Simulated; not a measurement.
# Single-point calculation of BN

- system: BN (P6₃mc, 12 atoms in the cell)
- method: DFT PBE, scalar-relativistic, plane waves, PAW, no spin polarisation

The structure derives from a Materials Project entry. It belongs to a series of runs on one base structure; here: band edges sought over the zone. Figures and captions count atoms from 1; the log counts them from 0 in places.

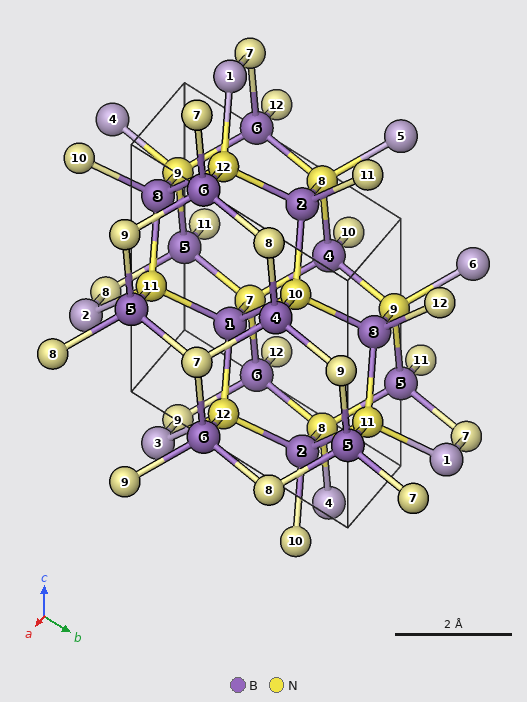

Figure 1. The structure as given in the input (ball-and-stick view of the cell of the calculation, seen slightly off an axis; neighbours outside the cell are drawn fainter; atoms are numbered from 1 in the order of the input).

Input
```yaml
crystal:
  lattice:
    - [0.0, 0.0, -4.2244885284]
    - [-3.8318748117, -2.212333954, 0.0]
    - [0.0, 4.424667908, 0.0]
  atoms:
    - { symbol: B, position: [0.4973060588, 0.3333333333, 0.3333333333] }
    - { symbol: B, position: [0.4973060588, 0.6666666667, 1.0] }
    - { symbol: B, position: [0.4973060588, 1.0, 0.6666666667] }
    - { symbol: B, position: [-0.0026939412, 0.6666666667, 0.6666666667] }
    - { symbol: B, position: [-0.0026939412, 1.0, 0.3333333333] }
    - { symbol: B, position: [-0.0026939412, 0.3333333333, 1.0] }
    - { symbol: "N", position: [0.1226939412, 0.3333333333, 0.3333333333] }
    - { symbol: "N", position: [0.1226939412, 0.6666666667, 1.0] }
    - { symbol: "N", position: [0.1226939412, 1.0, 0.6666666667] }
    - { symbol: "N", position: [0.6226939412, 0.6666666667, 0.6666666667] }
    - { symbol: "N", position: [0.6226939412, 1.0, 0.3333333333] }
    - { symbol: "N", position: [0.6226939412, 0.3333333333, 1.0] }
basis:
  ecutwfc: 420
kpoints:
  mp_grid: { grid: [6, 6, 6] }
  band_path: { path: [VBM, CBM], npoints: 2 }
hamiltonian:
  xc: pbe
scf:
  occupations: { method: gaussian, width: 0.02 }
output:
  forces: true
  stress: true
  eigenvalues: true
checkpoint:
  read: start.run
  write: ck
  compress: false
  write_wavefunctions: false
  write_every: 100000
```

Machine: 2 threads of Intel Xeon @ 2.50GHz (Skylake/Cascade Lake), 32 GiB of memory available, shared host.

Launched with:
```bash
dft run input.yaml --threads 2 --pin off --max-ram 5120MiB --backend cpu --events-out ev --progress --plain --runs-dir out
```

The program's output
```
Engine: dft, x86_64-unknown-linux-gnu
Pseudopotentials: kind: paw
Pseudopotential: B, paw, valence charge 3, recommended cutoff 420 eV (normal), B.paw
Pseudopotential: N, paw, valence charge 5, recommended cutoff 420 eV (normal), N.paw
Functional definition: PBE
  parameter kappa = 0.804
  parameter beta = 0.06672455060314922
  exchange = pbe_x(kappa = kappa, mu = beta*pi^2/3)
  correlation = pbe_c(beta = beta)
Crystal: 12 atoms, lattice volume = 71.625 Å³
Basis set: ecut = 420 eV, 1389 PW (Γ), exchange–correlation on 60×60×60 points (8 copies of the dense FFT grid, shifted against one another)
Bands: 36, of which v1, the nominal top of the filled ones, is band 24 counted from 1 (23 counted from 0)
Symmetry: 36 space group operations
Space group: P63mc (ITA 186), of the structure as read, at distance tolerance 4.2e-5 Å
k-points: 28 of 216 (time reversal used)
Non-local potential: B, projectors of the file, l = 0: 2, l = 1: 2, l = 2: 1
Non-local potential: N, projectors of the file, l = 0: 2, l = 1: 2, l = 2: 1
PAW form: soft (Blöchl's): semilocal exchange-correlation on the pseudo side does not see the compensation charge
PAW one-centre angular grid: B, 110 points (default); XC on 64 Gauss nodes
PAW one-centre angular grid: N, 110 points (default); XC on 64 Gauss nodes
Initial density: read from a saved state, or passed on in memory by an earlier SCF of this step, an earlier step, the calling program or the single point that the run made first
Initial wavefunctions: pseudopotential atomic-orbital guess
Functional: x = pbe(κ = 0.804, μ = 0.2195149727645171), c = pbe(β = 0.06672455060314922)
iter 1 solved again at ethr=1.01e-8 eV; its pass at ethr=3.10e-3 eV (dr2=4.85e-6 eV) is discarded
SCF iter   1: F=—  HF=-3253.448907 eV  |F-HF|=—  |Δ(HF+E_count)|=         —  Δρ=6.27e-7  dr2=1.10e-10  ethr=1.01e-8  ⟨swp⟩=4.2  Hψ=7903  notcnv=0
eigensolver tolerance schedule: the retry pair's looser diagonalisation over-reported the residual by 44250.84 of it (diagonalisation noise at 0.17 of the residual, at the tolerance the schedule requests for it); recorded, not acted on — ethr = c·dr2/N_el stays at c = 1.0e-1
preconditioner: auto → Resta (q_TF=auto, 2.552 Å⁻¹)  ε∞=4.0  [insulator: Δε(μ)=5.227 eV  Ē_g=17.481 eV  σ=0.020 eV  W_gap=1.00  n_scr=20 (ndim 8)  ℏωp=30.4 eV  f_vac=0.000  D(μ)=0.00/eV (n_scr^D=0)  ε∞_Penn≈4.0]
SCF iter   2: F=-3253.448908 eV  HF=-3253.448908 eV  |F-HF|=5.23e-11  |Δ(HF+E_count)|=   2.91e-7  Δρ=4.21e-7  dr2=7.44e-11  ethr=1.00e-12  ⟨swp⟩=7.6  Hψ=3364  notcnv=0
SCF 1 converged in 2 iterations: F = -3253.448908 eV  dr2 = 7.44e-11
  greatest PAW one-centre occupation: 0.787 electrons in one spin orbital (limit 2), on the N atom at site 11 (counted from 0), in its partial waves of l = 0
NSCF: frozen V_eff on 28 k-points
NSCF: frozen V_eff on 28 k-points
NSCF: frozen V_eff on 17 k-points
NSCF: frozen V_eff on 3 k-points
NSCF: frozen V_eff on 3 k-points
NSCF: frozen V_eff on 3 k-points
NSCF: frozen V_eff on 3 k-points
NSCF: frozen V_eff on 3 k-points
NSCF: frozen V_eff on 3 k-points
SCF converged after 2 iterations
Free energy (F): -3253.448908 eV
Harris-Foulkes:  -3253.448908 eV  (|F-HF|=5.23e-11)
Internal energy: -3253.448908 eV  (E = F + TS)
E sigma→0 (E₀):  -3253.448908 eV
Fermi energy:    13.778464 eV
--- Per-component energies (eV) ---
  E_band       = 153.134239
  E_kinetic    = 1110.445646
  E_local      = -1063.677542  (includes V_loc(G=0)·N_el)
  E_nonlocal   = 339.127491
  E_hartree    = 298.964670
  E_xc         = -559.935152
  E_vxc        = -696.411648  (∫ρ·V_xc dr)
  E_paw        = -1238.361082  (= ΣΔE_a)
  E_vpaw       = -134.279657  (= ΣTr[D̂ρ^β])
  E_aug_tail   = 0.000609  (compensation charges beyond the density's cutoff)
  E_ewald      = -2140.013548
  E_smearing   = -0.000000  (= −TS)
  E_closure    = -0.000000  (closes the sum)
  Σ components = -3253.448908   (vs F -3253.448908, Δ=0.00e0)
--- Forces (eV/Å), atoms counted from 1 ---
  atom   1  B     -0.00000000     0.00000000    -0.00097746
  atom   2  B      0.00000000     0.00000000    -0.00097746
  atom   3  B      0.00000000    -0.00000000    -0.00097746
  atom   4  B      0.00000000    -0.00000000    -0.00097746
  atom   5  B      0.00000000     0.00000000    -0.00097746
  atom   6  B     -0.00000000    -0.00000000    -0.00097746
  atom   7  N     -0.00000000     0.00000000     0.00097665
  atom   8  N      0.00000000     0.00000000     0.00097665
  atom   9  N      0.00000000     0.00000000     0.00097665
  atom  10  N      0.00000000    -0.00000000     0.00097665
  atom  11  N      0.00000000    -0.00000000     0.00097665
  atom  12  N      0.00000000    -0.00000000     0.00097665
  max |Σ_I F_I| component: 4.81e-6 eV/Å
--- Stress (GPa, compression-positive) ---
       -0.023628      -0.000000      -0.000000
       -0.000000      -0.023628      -0.000000
        0.000000       0.000000       0.016692
  P = ⅓ Tr σ = -0.0102 GPa (-0.102 kbar)
--- Band table (eV; the first three rows and the last of 28) ---
  k-point 0: bands = ["-9.1215", "-5.0121", "-3.8801", "-3.8801", "-3.8801", "-3.8801", "0.3462", "2.0316", "2.0316", "4.0076", "4.0076", "4.0076", "4.0076", "5.7895", "5.7895", "5.7993", "5.7993", "5.7993", "5.7993", "9.0624", "9.0624", "10.9046", "11.1648", "11.1648", "16.3922", "16.3922", "19.5096", "19.5096", "19.7238", "20.5620", "21.7716", "22.9974", "22.9974", "24.5287", "24.5287", "24.5287"]
  k-point 1: bands = ["-8.9219", "-4.8600", "-4.8447", "-4.4861", "-3.6127", "-3.3718", "0.5442", "2.0912", "2.4817", "3.3322", "3.9622", "4.1440", "4.6035", "4.8879", "4.9855", "6.3851", "6.4929", "6.8530", "6.8681", "8.1998", "8.6505", "10.4532", "10.7089", "10.9292", "16.9039", "16.9399", "19.2801", "19.7819", "20.0579", "21.2240", "22.0586", "22.4106", "23.0483", "23.1190", "23.5372", "23.5503"]
  k-point 2: bands = ["-8.3315", "-6.1543", "-4.9203", "-4.4322", "-3.7211", "-3.3565", "1.1287", "1.8703", "3.2668", "3.4423", "3.5771", "3.7716", "4.4838", "5.4463", "6.1362", "6.3991", "6.7415", "7.3694", "7.7008", "8.0739", "8.3350", "9.0253", "10.1376", "10.1634", "18.1680", "18.2897", "19.1336", "19.3634", "20.0085", "20.6367", "21.3681", "22.1027", "22.2999", "22.3992", "23.2821", "23.3038"]
  k-point 27: bands = ["-5.5933", "-5.5933", "-5.5933", "-5.5933", "-5.5933", "-5.5933", "3.3227", "3.3227", "3.3227", "3.3227", "3.3227", "3.3227", "7.2305", "7.2305", "7.2305", "7.2305", "7.2305", "7.2305", "7.9474", "7.9474", "7.9474", "7.9474", "7.9474", "7.9474", "18.3573", "18.3573", "18.3573", "18.3573", "18.3573", "18.3573", "21.9556", "21.9556", "21.9556", "21.9556", "21.9556", "21.9556"]
```

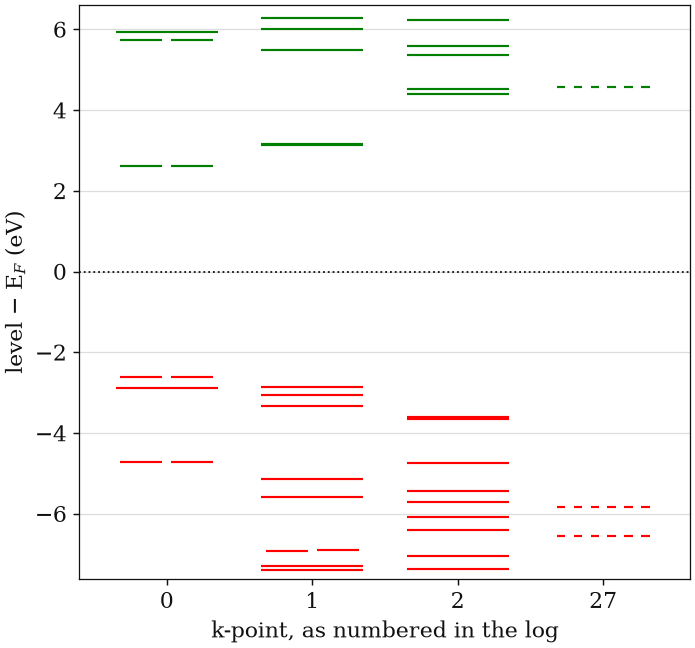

Figure 2. Kohn–Sham levels near the Fermi level (dotted) at the few k-points that the log prints; levels within 0.02 eV of each other stand side by side. Among these points the highest filled and lowest empty levels are 5.23 eV apart, which is the gap on the mesh.

Results in brief

| quantity | value |
| --- | --- |
| outcome | converged |
| space group (tolerance 0.01 Å) | P6₃mc (186) |
| electrons treated | 48 |
| free energy | −3253.4489 eV |
| Fermi energy | 13.778 eV |
| gap on the k-point mesh | 5.23 eV |
| gap on the band path | 5.23 eV |
| pressure | −0.01 GPa |
| largest force (length of the vector) | 0.001 eV/Å |
| wall time | 10 s (CPU time 19 s) |
| peak memory | 0.39 GiB |
